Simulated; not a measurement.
# Fe₃N: which moments are parallel?

Fe₃N (space group P6₃22, No. 182). Collinear spins, PBEsol. Arrows show the moments; their direction in space is only a way to draw them. Other atoms are drawn small. Thin lines mark a cell that repeats in the calculation.

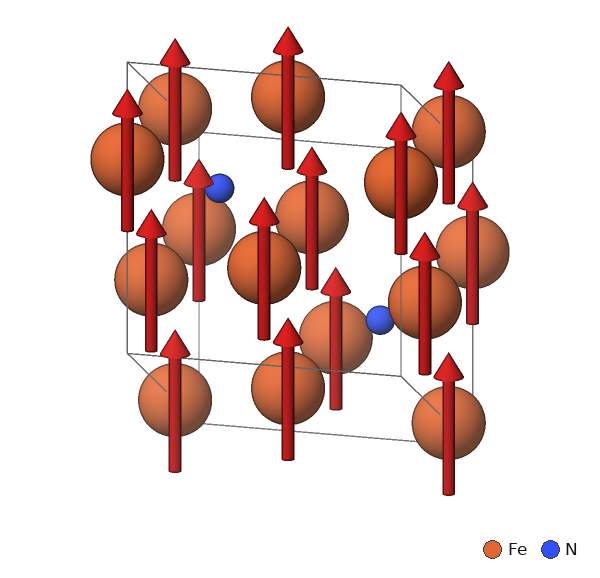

The Fe atoms carry 1.99 μB each, as the program attributes them to the atoms. All Fe moments point the same way: the order is ferromagnetic. Whether this order is the lowest in energy takes runs of other orders to tell.

The run (SCF, PBEsol, spin-polarised, Fe3N, 8 atoms, k-mesh 10×10×8, cutoff 420 eV) took 30 s on 4 threads of Arm Neoverse V2, shared host.
